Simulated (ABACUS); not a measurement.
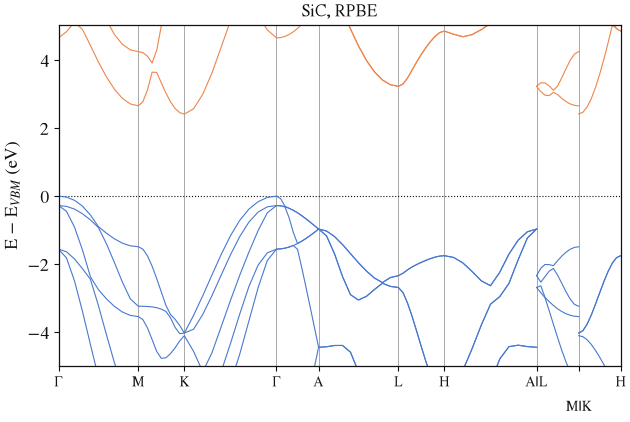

Band structure. Energies are counted from the top of the valence band.

This input was run:

INPUT:
```
INPUT_PARAMETERS
suffix              SiC
calculation         nscf
basis_type          pw
pseudo_dir          ./
symmetry            -1
dft_functional      GGA_X_RPBE+GGA_C_PBE
ecutwfc             82.0
pseudo_rcut         10
nspin               1
nbands              18
ks_solver           dav
smearing_method     fd
smearing_sigma      0.00367493
scf_thr             1e-08
scf_nmax            100
mixing_type         broyden
mixing_beta         0.7
init_chg            file
pw_diag_thr         1e-07
out_band            1
kpar                4
```

STRU:
```
ATOMIC_SPECIES
Si 28.0850 Si.upf
C 12.0110 C.upf

LATTICE_CONSTANT
1.8897261246

LATTICE_VECTORS
3.0760000000 0.0000000000 0.0000000000
-1.5380000000 2.6638941420 0.0000000000
0.0000000000 0.0000000000 5.0480000000

ATOMIC_POSITIONS
Direct

Si
0.0
2
0.6666666667 0.3333333333 0.5000000000 1 1 1
0.3333333333 0.6666666667 0.0000000000 1 1 1

C
0.0
2
0.6666666667 0.3333333333 0.8850000000 1 1 1
0.3333333333 0.6666666667 0.3850000000 1 1 1
```

KPT:
```
K_POINTS
12
Line
0.00000000 0.00000000 0.00000000 10 // G
0.50000000 0.00000000 0.00000000 10 // M
0.33333333 0.33333333 0.00000000 10 // K
0.00000000 0.00000000 0.00000000 10 // G
0.00000000 0.00000000 0.50000000 10 // A
0.50000000 0.00000000 0.50000000 10 // L
0.33333333 0.33333333 0.50000000 10 // H
0.00000000 0.00000000 0.50000000 1 // A
0.50000000 0.00000000 0.50000000 10 // L
0.50000000 0.00000000 0.00000000 1 // M
0.33333333 0.33333333 0.00000000 10 // K
0.33333333 0.33333333 0.50000000 1 // H
```

System: wurtzite SiC, space group P6_3mc, 4 atoms in the cell.

Level of theory: RPBE, PseudoDojo NC SR 0.4.1 PBE standard, no spin polarisation, no spin-orbit coupling, 1116 eV cutoff, Fermi-Dirac smearing of 0.05 eV; code ABACUS.

Question: What does the band structure say about the gap?

Answer: A semiconductor. The gap along this path is 2.41 eV and indirect, from the valence-band top at Γ to the conduction-band bottom at K; the smallest direct gap is 4.14 eV, at M.

Question: How many bands meet at the valence-band top?

Answer: The top valence level at Γ is a single band, not degenerate (spin aside).

The density is read from an earlier self-consistent run, whose mesh may be coarse. The potentials were made for another functional. LDA, GGA and most meta-GGA functionals understate gaps.

Cost: the ABACUS run behind this (4 atoms in its input, one SCF iteration) needed 6.9 s of wall time on 4 MPI ranks of Intel Xeon Platinum 8559C (Emerald Rapids). Launch command: `OMP_NUM_THREADS=1 mpirun -np 4 abacus > log`. The host was shared with other jobs, which can slow a run.
